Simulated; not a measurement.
# Nb3Br8: further runs on the relaxed cell, part 3 of 3

The task, for Nb3Br8: locate the band edges and the effective masses and see how the gap depends on the functional.

DFT PBE+D3(BJ), scalar-relativistic, plane waves, PAW. Earlier steps stand in the parts before. Steps at another level of theory say so in their titles or inputs.

### Step 5. Level of theory: PBE+D3(BJ) with spin-orbit coupling

input.yaml

```yaml
crystal:
  lattice:
    - [3.5294854305, 2.0377493634, 12.8683446008]
    - [-3.5294854305, 2.0377493634, 12.8683446008]
    - [0.0, -4.0754987268, 12.8683446008]
  atoms:
    - { symbol: Nb, position: [0.5510369168, 0.1452046194, 0.5510369168] }
    - { symbol: Nb, position: [0.5510369168, 0.5510369168, 0.1452046194] }
    - { symbol: Nb, position: [0.1452046194, 0.5510369168, 0.5510369168] }
    - { symbol: Nb, position: [0.4489630832, 0.8547953806, 0.4489630832] }
    - { symbol: Nb, position: [0.8547953806, 0.4489630832, 0.4489630832] }
    - { symbol: Nb, position: [0.4489630832, 0.4489630832, 0.8547953806] }
    - { symbol: Br, position: [0.2143563269, 0.2143563269, 0.2143563269] }
    - { symbol: Br, position: [0.7856436731, 0.7856436731, 0.7856436731] }
    - { symbol: Br, position: [0.3647187443, 0.3647187443, 0.3647187443] }
    - { symbol: Br, position: [0.6352812557, 0.6352812557, 0.6352812557] }
    - { symbol: Br, position: [0.8817467526, 0.3717932439, 0.8817467526] }
    - { symbol: Br, position: [0.8817467526, 0.8817467526, 0.3717932439] }
    - { symbol: Br, position: [0.3717932439, 0.8817467526, 0.8817467526] }
    - { symbol: Br, position: [0.1182532474, 0.6282067561, 0.1182532474] }
    - { symbol: Br, position: [0.6282067561, 0.1182532474, 0.1182532474] }
    - { symbol: Br, position: [0.1182532474, 0.1182532474, 0.6282067561] }
    - { symbol: Br, position: [0.2942944324, 0.7945430133, 0.2942944324] }
    - { symbol: Br, position: [0.2942944324, 0.2942944324, 0.7945430133] }
    - { symbol: Br, position: [0.7945430133, 0.2942944324, 0.2942944324] }
    - { symbol: Br, position: [0.7057055676, 0.2054569867, 0.7057055676] }
    - { symbol: Br, position: [0.2054569867, 0.7057055676, 0.7057055676] }
    - { symbol: Br, position: [0.7057055676, 0.7057055676, 0.2054569867] }
basis:
  ecutwfc: 420
kpoints:
  mp_grid: { grid: [6, 6, 6] }
  band_path:
    path:
      - [[0.0, 0.0, 0.0], [0.5, 0.5, 0.5], [0.81661608, 0.18338392, 0.5]]
      - [[0.5, -0.18338392, 0.18338392], [0.5, 0.0, 0.0], [0.0, 0.0, 0.0], [0.34169196, -0.34169196, 0.0]]
      - [[0.65830804, 0.0, 0.34169196], [0.5, 0.0, 0.5], [0.0, 0.0, 0.0]]
    npoints: 10
hamiltonian:
  xc: pbe
  dispersion: d3bj
scf:
  occupations: { method: gaussian, width: 0.01 }
output:
  forces: true
  stress: true
  eigenvalues: true
  populations: true
  dos: { projected: true, de: 0.02 }
  bader: false
magnetization:
  noncollinear: true
  spin_orbit: true
```

The run is started by

```sh
dft run input.yaml --threads 8 --pin off --max-ram 22528MiB --backend cpu --events-out ev --progress --plain --runs-dir out
```

Standard output:

```text
Warning: RAYON_NUM_THREADS=8 ignored (pool sized by the plan → 8); use --threads N
basis.fft_grid_basis auto: the FFT boxes are laid along the combinations [[1, 0, -1], [0, 1, -1], [0, 0, 1]] of the cell's own vectors, 7.059, 7.059 and 13.498 Å long. The dense box has 48×48×96 points. Along the cell's own vectors, as sized, it would have 96×96×96, 4.00 times as many. Of the 12 symmetry operations that the crystal satisfies within crystal.symmetry.tolerance (time reversal apart; of a slab, those that keep its plane) the dense box along the cell's own vectors carries 12, and the one as laid loses 8 of those. basis.fft_grid_basis: typed keeps the cell's own vectors: state it where this run's energies or levels are differenced outside the engine with another run's, or held beside a run that keeps those vectors.
Engine: dft, aarch64-unknown-linux-gnu
Pseudopotentials: kind: paw_fr
Pseudopotential: Nb, paw_fr, valence charge 13, recommended cutoff 420 eV (normal), Nb.paw#standard-fr
Pseudopotential: Br, paw_fr, valence charge 7, recommended cutoff 420 eV (normal), Br.paw#standard-fr
Functional definition: PBE
  parameter kappa = 0.804
  parameter beta = 0.06672455060314922
  exchange = pbe_x(kappa = kappa, mu = beta*pi^2/3)
  correlation = pbe_c(beta = beta)
non-collinear run that drives no moment, with spin-orbit: no starting moment large enough to seed its density (crystal.atoms[].spin), no starting occupations that ask for one, no magnetisation constraint and no magnetic field, so the semilocal B_xc is pinned to zero
Crystal: 22 atoms, lattice volume = 555.311 Å³
Basis set: ecut = 420 eV, 10927 PW (Γ), FFT grids on a1−a3, a2−a3, a3, exchange–correlation on 96×96×192 points (8 copies of the dense FFT grid, shifted against one another)
Bands: 234, of which v1, the nominal top of the filled ones, is band 190 counted from 1 (189 counted from 0)
Symmetry: 12 space group operations + 12 with time reversal
Magnetic group: BNS 166.98 (UNI 1328), of the structure as read, at distance tolerance 8.2e-5 Å
k-points: 32 of 216
Projection manifold: j_resolved (fully-relativistic pseudo-atomic orbitals)
Non-local potential: Nb, projectors of the file, l = 0: 3, l = 1: 4, l = 2: 4, l = 3: 2
Non-local potential: Br, projectors of the file, l = 0: 2, l = 1: 4, l = 2: 4
PAW form: soft (Blöchl's): semilocal exchange-correlation on the pseudo side does not see the compensation charge
PAW one-centre angular grid: Nb, 590 points (default); XC on 64 Gauss nodes
PAW one-centre angular grid: Br, 110 points (default); XC on 64 Gauss nodes
Initial density: superposition of atomic densities (chi_scale 0.1, normalization cell, long waves kept (reshape's long-wave potential 0.17 eV rms))
Initial wavefunctions: pseudopotential atomic-orbital guess
Functional: x = pbe(κ = 0.804, μ = 0.2195149727645171), c = pbe(β = 0.06672455060314922)
SCF iter   1: F=—  HF=-71909.835887 eV  |F-HF|=—  |Δ(HF+E_count)|=         —  Δρ=8.45e-2  dr2=1.89e2  dr2_m=0.00e0 (ungated)  ethr=3.10e-3  |M|=0.00e0 ∫|m|=0.00e0 μB  |m|>n=0.0e0 m-floor=0.0e0 τ_xc=0.0e0  β_m=0.30  ⟨swp⟩=7.0  Hψ=19450  notcnv=0  defer=12
preconditioner: auto → Resta (q_TF=auto, 2.282 Å⁻¹)  ε∞=7.8  [insulator: Δε(μ)=0.016 eV  Ē_g=7.191 eV  σ=0.010 eV  W_gap=0.74  n_scr=110 (ndim 8)  ℏωp=18.8 eV  f_vac=0.008  D(μ)=6.42/eV (n_scr^D=28)  ε∞_Penn≈7.8]
spin=Noncollinear: Resta preconditioning applied to the charge; magnetization (m_x, m_y, m_z) channels mix plain (no charge-response kernel on spin).
SCF iter   2: F=—  HF=-71889.322870 eV  |F-HF|=—  |Δ(HF+E_count)|=    2.05e1  Δρ=3.15e-2  dr2=2.26e1  dr2_m=0.00e0 (ungated)  ethr=3.10e-3  |M|=0.00e0 ∫|m|=0.00e0 μB  |m|>n=0.0e0 m-floor=0.0e0 τ_xc=0.0e0  β_m=0.35  ⟨swp⟩=3.0  Hψ=8947  notcnv=0  defer=1188
SCF iter   3: F=—  HF=-71885.793704 eV  |F-HF|=—  |Δ(HF+E_count)|=    3.53e0  Δρ=1.87e-2  dr2=5.97e0  dr2_m=0.00e0 (ungated)  ethr=3.10e-3  |M|=0.00e0 ∫|m|=0.00e0 μB  |m|>n=0.0e0 m-floor=0.0e0 τ_xc=0.0e0  β_m=0.54  ⟨swp⟩=2.0  Hψ=6154  notcnv=0  defer=1196
SCF iter   4: F=—  HF=-71884.369107 eV  |F-HF|=—  |Δ(HF+E_count)|=    1.42e0  Δρ=5.31e-3  dr2=2.41e-1  dr2_m=0.00e0 (ungated)  ethr=3.10e-3  |M|=0.00e0 ∫|m|=0.00e0 μB  |m|>n=0.0e0 m-floor=0.0e0 τ_xc=0.0e0  β_m=0.77  ⟨swp⟩=2.0  Hψ=5012  notcnv=0  defer=1196
SCF iter   5: F=—  HF=-71884.361262 eV  |F-HF|=—  |Δ(HF+E_count)|=   7.85e-3  Δρ=1.17e-3  dr2=2.08e-2  dr2_m=0.00e0 (ungated)  ethr=1.27e-4  |M|=0.00e0 ∫|m|=0.00e0 μB  |m|>n=0.0e0 m-floor=0.0e0 τ_xc=0.0e0  β_m=0.88  ⟨swp⟩=3.6  Hψ=6577  notcnv=0  defer=1196
SCF iter   6: F=—  HF=-71884.371594 eV  |F-HF|=—  |Δ(HF+E_count)|=   1.03e-2  Δρ=6.28e-4  dr2=5.20e-3  dr2_m=0.00e0 (ungated)  ethr=1.09e-5  |M|=0.00e0 ∫|m|=0.00e0 μB  |m|>n=0.0e0 m-floor=0.0e0 τ_xc=0.0e0  β_m=0.94  ⟨swp⟩=3.1  Hψ=5315  notcnv=0  defer=1196
SCF iter   7: F=—  HF=-71884.372308 eV  |F-HF|=—  |Δ(HF+E_count)|=   7.14e-4  Δρ=2.14e-4  dr2=6.75e-4  dr2_m=0.00e0 (ungated)  ethr=2.74e-6  |M|=0.00e0 ∫|m|=0.00e0 μB  |m|>n=0.0e0 m-floor=0.0e0 τ_xc=0.0e0  β_m=0.97  ⟨swp⟩=2.0  Hψ=5046  notcnv=0  defer=1196
SCF iter   8: F=—  HF=-71884.372399 eV  |F-HF|=—  |Δ(HF+E_count)|=   9.12e-5  Δρ=4.86e-5  dr2=2.89e-5  dr2_m=0.00e0 (ungated)  ethr=3.55e-7  |M|=0.00e0 ∫|m|=0.00e0 μB  |m|>n=0.0e0 m-floor=0.0e0 τ_xc=0.0e0  β_m=0.98  ⟨swp⟩=2.0  Hψ=4905  notcnv=0  defer=1196
SCF iter   9: F=—  HF=-71884.373060 eV  |F-HF|=—  |Δ(HF+E_count)|=   6.61e-4  Δρ=1.06e-5  dr2=1.32e-6  dr2_m=0.00e0 (ungated)  ethr=1.52e-8  |M|=0.00e0 ∫|m|=0.00e0 μB  |m|>n=0.0e0 m-floor=0.0e0 τ_xc=0.0e0  β_m=0.99  ⟨swp⟩=2.0  Hψ=5637  notcnv=0  defer=1196
SCF iter  10: F=—  HF=-71884.373061 eV  |F-HF|=—  |Δ(HF+E_count)|=   1.33e-6  Δρ=2.85e-6  dr2=1.16e-7  dr2_m=0.00e0 (ungated)  ethr=6.95e-10  |M|=0.00e0 ∫|m|=0.00e0 μB  |m|>n=0.0e0 m-floor=0.0e0 τ_xc=0.0e0  β_m=1.00  ⟨swp⟩=2.2  Hψ=5480  notcnv=0  defer=1196
SCF iter  11: F=-71884.373061 eV  HF=-71884.373061 eV  |F-HF|=5.62e-9  |Δ(HF+E_count)|=   1.14e-7  Δρ=8.99e-7  dr2=9.84e-9  dr2_m=0.00e0 (ungated)  ethr=5.26e-11  |M|=0.00e0 ∫|m|=0.00e0 μB  |m|>n=0.0e0 m-floor=0.0e0 τ_xc=0.0e0  ⟨swp⟩=13.0  Hψ=20597  notcnv=0
SCF 1 converged in 11 iterations: F = -71884.373061 eV  dr2 = 9.84e-9
NSCF: frozen V_eff on 73 k-points
SCF converged after 11 iterations
Magnetization: |M| = 0.0000 μB,  M = (+0.0000, +0.0000, +0.0000) μB
Absolute magnetization: 0.0000 μB (∫|m|)
  site 0: m = (+0.0000, +0.0000, +0.0000) μB, |m| = 0.0000 μB  (R = 1.06 Å)
  site 1: m = (+0.0000, +0.0000, +0.0000) μB, |m| = 0.0000 μB  (R = 1.06 Å)
  site 2: m = (+0.0000, +0.0000, +0.0000) μB, |m| = 0.0000 μB  (R = 1.06 Å)
  site 3: m = (+0.0000, +0.0000, +0.0000) μB, |m| = 0.0000 μB  (R = 1.06 Å)
  site 4: m = (+0.0000, +0.0000, +0.0000) μB, |m| = 0.0000 μB  (R = 1.06 Å)
  site 5: m = (+0.0000, +0.0000, +0.0000) μB, |m| = 0.0000 μB  (R = 1.06 Å)
  site 6: m = (+0.0000, +0.0000, +0.0000) μB, |m| = 0.0000 μB  (R = 1.16 Å)
  site 7: m = (+0.0000, +0.0000, +0.0000) μB, |m| = 0.0000 μB  (R = 1.16 Å)
  site 8: m = (+0.0000, +0.0000, +0.0000) μB, |m| = 0.0000 μB  (R = 1.06 Å)
  site 9: m = (+0.0000, +0.0000, +0.0000) μB, |m| = 0.0000 μB  (R = 1.06 Å)
  site 10: m = (+0.0000, +0.0000, +0.0000) μB, |m| = 0.0000 μB  (R = 1.11 Å)
  site 11: m = (+0.0000, +0.0000, +0.0000) μB, |m| = 0.0000 μB  (R = 1.11 Å)
  site 12: m = (+0.0000, +0.0000, +0.0000) μB, |m| = 0.0000 μB  (R = 1.11 Å)
  site 13: m = (+0.0000, +0.0000, +0.0000) μB, |m| = 0.0000 μB  (R = 1.11 Å)
  site 14: m = (+0.0000, +0.0000, +0.0000) μB, |m| = 0.0000 μB  (R = 1.11 Å)
  site 15: m = (+0.0000, +0.0000, +0.0000) μB, |m| = 0.0000 μB  (R = 1.11 Å)
  site 16: m = (+0.0000, +0.0000, +0.0000) μB, |m| = 0.0000 μB  (R = 1.06 Å)
  site 17: m = (+0.0000, +0.0000, +0.0000) μB, |m| = 0.0000 μB  (R = 1.06 Å)
  site 18: m = (+0.0000, +0.0000, +0.0000) μB, |m| = 0.0000 μB  (R = 1.06 Å)
  site 19: m = (+0.0000, +0.0000, +0.0000) μB, |m| = 0.0000 μB  (R = 1.06 Å)
  site 20: m = (+0.0000, +0.0000, +0.0000) μB, |m| = 0.0000 μB  (R = 1.06 Å)
  site 21: m = (+0.0000, +0.0000, +0.0000) μB, |m| = 0.0000 μB  (R = 1.06 Å)
Free energy (F): -71884.373061 eV
Harris-Foulkes:  -71884.373061 eV  (|F-HF|=5.62e-9)
Internal energy: -71884.373061 eV  (E = F + TS)
E sigma→0 (E₀):  -71884.373061 eV
Fermi energy:    8.116972 eV
--- Per-component energies (eV) ---
  E_band       = -1245.300523
  E_kinetic    = 4501.503003
  E_local      = -12518.144878  (includes V_loc(G=0)·N_el)
  E_nonlocal   = 1847.547220
  E_hartree    = 4343.288534
  E_xc         = -5281.071745
  E_vxc        = -2931.124211  (∫ρ·V_xc dr)
  E_paw        = -54400.057088  (= ΣΔE_a)
  E_vpaw       = -831.661703  (= ΣTr[D̂ρ^β])
  E_aug_tail   = 0.000050  (compensation charges beyond the density's cutoff)
  E_ewald      = -10369.871708
  E_disp       = -7.566449  (pairwise vdW)
  E_smearing   = -0.000000  (= −TS)
  E_closure    = 0.000000  (closes the sum)
  Σ components = -71884.373061   (vs F -71884.373061, Δ=0.00e0)
--- Forces (eV/Å), atoms counted from 1 ---
  atom   1  Nb     0.00286441    -0.00165377    -0.00152944
  atom   2  Nb     0.00000000     0.00330753    -0.00152944
  atom   3  Nb    -0.00286441    -0.00165377    -0.00152944
  atom   4  Nb    -0.00286441     0.00165377     0.00152944
  atom   5  Nb     0.00286441     0.00165377     0.00152944
  atom   6  Nb     0.00000000    -0.00330753     0.00152944
  atom   7  Br     0.00000000    -0.00000000    -0.00206486
  atom   8  Br     0.00000000     0.00000000     0.00206486
  atom   9  Br     0.00000000    -0.00000000    -0.00821150
  atom  10  Br     0.00000000     0.00000000     0.00821150
  atom  11  Br     0.00077718    -0.00044871    -0.00169065
  atom  12  Br     0.00000000     0.00089741    -0.00169065
  atom  13  Br    -0.00077718    -0.00044871    -0.00169065
  atom  14  Br    -0.00077718     0.00044871     0.00169065
  atom  15  Br     0.00077718     0.00044871     0.00169065
  atom  16  Br     0.00000000    -0.00089741     0.00169065
  atom  17  Br    -0.00318108     0.00183660     0.00518786
  atom  18  Br     0.00000000    -0.00367320     0.00518786
  atom  19  Br     0.00318108     0.00183660     0.00518786
  atom  20  Br     0.00318108    -0.00183660    -0.00518786
  atom  21  Br    -0.00318108    -0.00183660    -0.00518786
  atom  22  Br     0.00000000     0.00367320    -0.00518786
  max |Σ_I F_I| component: 6.07e-18 eV/Å
--- Stress (GPa, compression-positive) ---
        0.027685       0.000000       0.000000
        0.000000       0.027685       0.000000
        0.000000       0.000000       0.033028
  P = ⅓ Tr σ = 0.0295 GPa (0.295 kbar)
--- Band table (eV; the first three rows and the last of 32) ---
  k-point 0: bands = ["-47.7562", "-47.7562", "-47.7562", "-47.7562", "-47.6776", "-47.6776", "-47.6776", "-47.6776", "-47.6776", "-47.6776", "-47.6776", "-47.6776", "-25.3298", "-25.3298", "-25.3298", "-25.3298", "-25.3203", "-25.3203", "-25.3203", "-25.3203", "-25.1833", "-25.1833", "-25.1833", "-25.1833", "-23.3817", "-23.3817", "-23.3817", "-23.3817", "-23.2967", "-23.2967", "-23.2967", "-23.2967", "-23.2450", "-23.2450", "-23.2450", "-23.2450", "-23.1114", "-23.1114", "-23.1114", "-23.1114", "-23.0437", "-23.0437", "-23.0437", "-23.0437", "-22.8674", "-22.8674", "-22.8674", "-22.8674", "-9.0541", "-9.0541", "-8.9284", "-8.9284", "-8.6189", "-8.6189", "-8.4558", "-8.4558", "-7.9954", "-7.9954", "-7.9929", "-7.9929", "-7.9768", "-7.9768", "-7.9593", "-7.9593", "-7.8946", "-7.8946", "-7.8914", "-7.8914", "-7.7530", "-7.7530", "-7.7098", "-7.7098", "-7.3971", "-7.3971", "-7.3908", "-7.3908", "-7.3537", "-7.3537", "-7.3472", "-7.3472", "1.2772", "1.2772", "1.3389", "1.3389", "1.3884", "1.3884", "1.4616", "1.4616", "1.4757", "1.4757", "1.7324", "1.7324", "1.8370", "1.8370", "2.0009", "2.0009", "2.0767", "2.0767", "2.1325", "2.1325", "2.3090", "2.3090", "2.3455", "2.3455", "2.3641", "2.3641", "2.5705", "2.5705", "2.6631", "2.6631", "2.7823", "2.7823", "2.9460", "2.9460", "2.9519", "2.9519", "3.2569", "3.2569", "3.2770", "3.2770", "3.6564", "3.6564", "3.7881", "3.7881", "3.8425", "3.8425", "3.8692", "3.8692", "3.9393", "3.9393", "4.0213", "4.0213", "4.0326", "4.0326", "4.1338", "4.1338", "4.1396", "4.1396", "4.2037", "4.2037", "4.2184", "4.2184", "4.2484", "4.2484", "4.3622", "4.3622", "4.3797", "4.3797", "4.4652", "4.4652", "4.5957", "4.5957", "4.6400", "4.6400", "4.7865", "4.7865", "4.8290", "4.8290", "5.1544", "5.1544", "5.3275", "5.3275", "5.3657", "5.3657", "5.3951", "5.3951", "5.4624", "5.4624", "5.8901", "5.8901", "5.9712", "5.9712", "6.1264", "6.1264", "6.1746", "6.1746", "6.3431", "6.3431", "6.5077", "6.5077", "6.9460", "6.9460", "6.9470", "6.9470", "7.0208", "7.0208", "7.0256", "7.0256", "7.8974", "7.8974", "8.2870", "8.2870", "8.9138", "8.9138", "8.9216", "8.9216", "8.9514", "8.9514", "8.9675", "8.9675", "9.5185", "9.5185", "9.7124", "9.7124", "9.7566", "9.7566", "9.7654", "9.7654", "9.8366", "9.8366", "9.9058", "9.9058", "10.1286", "10.1286", "10.1989", "10.1989", "10.2051", "10.2051", "10.2668", "10.2668", "10.2767", "10.2767", "10.2862", "10.2862", "10.3812", "10.3812", "10.4216", "10.4216", "10.4433", "10.4433", "10.5101", "10.5101", "10.8032", "10.8032"]
[... 3 lines left out ...]
--- Löwdin populations: 22 sites ---
  site symbol       q [e]
     0     Nb     12.6979
     1     Nb     12.6979
     2     Nb     12.6979
     3     Nb     12.6979
     4     Nb     12.6979
     5     Nb     12.6979
     6     Br      7.1154
     7     Br      7.1154
     8     Br      6.7831
     9     Br      6.7831
    10     Br      7.1579
    11     Br      7.1579
    12     Br      7.1579
    13     Br      7.1579
    14     Br      7.1579
    15     Br      7.1579
    16     Br      7.0136
    17     Br      7.0136
    18     Br      7.0136
    19     Br      7.0136
    20     Br      7.0136
    21     Br      7.0136
  spilling = 0.005192 (of n_electrons = 190.000000)
```

Run time: 21 min. Hardware: 8 threads of Arm Neoverse V1, shared host; peak memory 19 GiB.

Per atom:

| atom | Löwdin electrons |
| --- | --- |
| Nb1 | 12.70 |
| Nb2 | 12.70 |
| Nb3 | 12.70 |
| Nb4 | 12.70 |
| Nb5 | 12.70 |
| Nb6 | 12.70 |
| Br7 | 7.12 |
| Br8 | 7.12 |
| Br9 | 6.78 |
| Br10 | 6.78 |
| Br11 | 7.16 |
| Br12 | 7.16 |
| Br13 | 7.16 |
| Br14 | 7.16 |
| Br15 | 7.16 |
| Br16 | 7.16 |
| Br17 | 7.01 |
| Br18 | 7.01 |
| Br19 | 7.01 |
| Br20 | 7.01 |
| Br21 | 7.01 |
| Br22 | 7.01 |

The Löwdin counts miss 0.99 of the 190 electrons, which the atomic orbitals do not span, so they are no charges.

From bands.tsv, the levels nearest the gap at the path's corners, in eV from the valence-band top:

```tsv
point	band 187	band 188	band 189	band 190	band 191	band 192	band 193	band 194
Γ	-1.06	-1.06	-0.19	-0.19	0.20	0.20	0.83	0.83
T	-1.04	-1.04	0.00	0.00	0.06	0.06	0.83	0.83
H2	-1.06	-1.06	-0.18	-0.18	0.23	0.23	0.70	0.70
H0	-1.06	-1.06	-0.18	-0.18	0.23	0.23	0.70	0.70
L	-0.99	-0.99	-0.26	-0.26	0.12	0.12	0.89	0.89
Γ	-1.06	-1.06	-0.19	-0.19	0.20	0.20	0.83	0.83
S0	-1.06	-1.06	-0.18	-0.18	0.23	0.23	0.70	0.70
S2	-1.06	-1.06	-0.18	-0.18	0.23	0.23	0.70	0.70
F	-1.00	-1.00	-0.25	-0.25	0.12	0.12	0.89	0.89
Γ	-1.06	-1.06	-0.19	-0.19	0.20	0.20	0.83	0.83
```

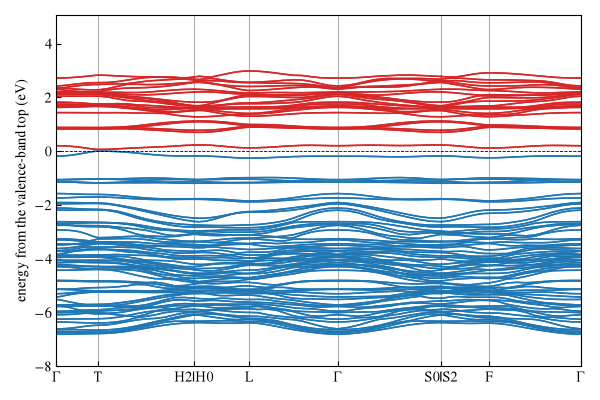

Bands along the path; filled bands blue, empty bands red. Deeper bands lie below the window drawn.

Counts of states by energy window (eV from the valence-band top), total and by projection:

```csv
from,to,total,Nb 4d,Br 4p
-6,-5,24.42,3.41,19.66
-5,-4,23.48,3.70,19.12
-4,-3,22.70,1.92,20.28
-3,-2,12.53,0.89,11.47
-2,-1,11.02,8.81,1.85
-1,0,3.08,2.27,0.69
0,1,8.47,6.77,1.49
```

The solved bands begin to run out at 2.7 eV, so nothing above is shown.

Below -6 eV lie 93 or so more states.

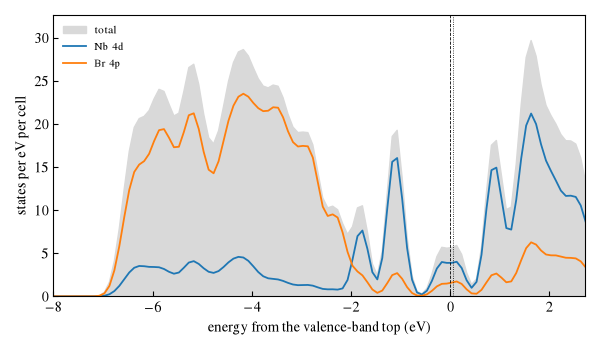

Total and projected density of states, smoothed over about 0.40 eV. The dotted line marks the lowest empty level found on the path.

### Step 6. The levels side by side

| level | gap (eV) | pressure (GPa) | CPU time | against the first |
| --- | --- | --- | --- | --- |
| PBE+D3(BJ) | 0.06 | 0.0 | 28 min | × 1 |
| r2SCAN | 0.08 | 1.5 | 33 min | × 1.2 |
| PBE+D3(BJ) with spin-orbit coupling | 0.06 | 0.0 | 2.7 h | × 5.9 |

All at the geometry relaxed with the first. The spin-orbit run may use another mesh or path, so its gap and time are not quite like for like.

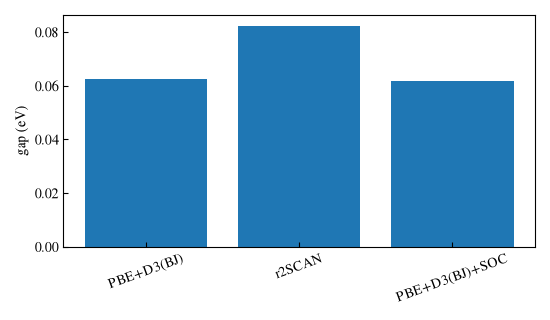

The gap at each level.

### Step 7. Outcome

The summary covers parts 1 to 3.

```
                                     quantity                                         value
                            gap over the zone                               0.06 eV, direct
valence top, conduction bottom (fractional k)  (0.500, 0.500, 0.500), (0.500, 0.500, 0.500)
                                  hole masses  0.18 to 3.88 m0 along the directions sampled
                              electron masses  0.19 to 1.93 m0 along the directions sampled
                                 gap (r2SCAN)                   0.08 eV, direct on the path
    gap (PBE+D3(BJ) with spin-orbit coupling)                   0.06 eV, direct on the path
```

**Reading.** The curvatures give 0.19 to 1.93 m0 for electrons and 0.18 to 3.88 m0 for holes. These cover the sampled directions only. With so small a gap the bands are far from parabolic, so the masses hold only very near the edge. The gap runs from 0.06 eV with PBE+D3(BJ) with spin-orbit coupling to 0.08 eV with r2SCAN. Spin-orbit coupling moves it by -0.00 eV. At this fixed cell r2SCAN gives 1.5 GPa, so it would relax to a larger volume. PBE+D3(BJ) with spin-orbit coupling cost 5.9 times the CPU time of PBE+D3(BJ) on a shared host.
